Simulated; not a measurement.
# A wrong correction and its price: H_Cl in LiCl

H on a Cl site (H_Cl) in LiCl (Fm3̄m), in a supercell of 54 atoms, by PBEsol. The same total energies are turned into formation energies twice: with the image charges screened by the host's static dielectric constant, and with no image correction.

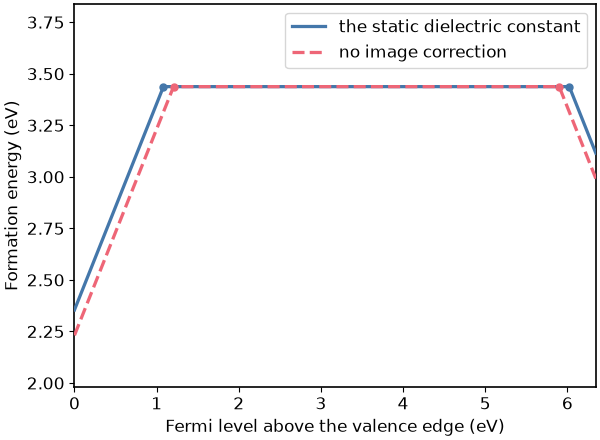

| charge state | static dielectric constant (eV) | no image correction (eV) | difference (eV) |
| --- | --- | --- | --- |
| +1 | 2.35 | 2.23 | −0.12 |
| 0 | 3.44 | 3.44 | 0.00 |
| −1 | 9.46 | 9.34 | −0.12 |

A very large dielectric constant was given, which removes the image correction; the state +1 shifts down by 0.12 eV, while the neutral one stays. ε(+1/0) moves from 1.08 to 1.21 eV above the valence edge. Energies are for the Fermi level at the valence edge, with pure elements as references.

Values given without a source come from calculations.

Wall times in the study that this comes from, which may hold more runs than are used here, all on 4 threads of Arm Neoverse V1, shared host:

| run | level | formula | atoms | charge | k-mesh | cutoff | runs | wall time |
| --- | --- | --- | --- | --- | --- | --- | --- | --- |
| relaxation of atoms | PBEsol, spin-polarised | Li27HCl26 | 54 | -1 | 1×1×1 | 420 eV | 1 | 4.3 min |
| relaxation of atoms | PBEsol | Li27HCl26 | 54 | 0 | 1×1×1 | 420 eV | 1 | 28 s |
| relaxation of atoms | PBEsol, spin-polarised | Li27HCl26 | 54 | +1 | 1×1×1 | 420 eV | 1 | 81 s |
| SCF and bands | PBEsol | LiCl | 2 | 0 | 3×3×3 | 420 eV | 1 | 0.81 s |
| SCF and fields at the nuclei, from a saved state | PBEsol, spin-polarised | Li27HCl26 | 54 | -1 | 2×2×2 | 420 eV | 1 | 1.9 min |
| SCF, from a saved state | PBEsol | Li27HCl26 | 54 | 0 | 2×2×2 | 420 eV | 3 | 47 to 61 s each |
| SCF and fields at the nuclei, from a saved state | PBEsol, spin-polarised | Li27HCl26 | 54 | +1 | 2×2×2 | 420 eV | 1 | 2 min |
| SCF and bands | PBEsol | LiCl | 2 | 0 | 6×6×6 | 420 eV | 1 | 0.86 s |
| place-levels (post-processing) | PBEsol | Li27HCl26 | 54 | 0 | – | – | 1 | 0.37 s |
| place-levels (post-processing) (altered settings) | PBEsol | Li27HCl26 | 54 | 0 | – | – | 1 | 0.38 s |

Each time is that of one step. Some steps read the files of earlier runs, which need not all be listed here.
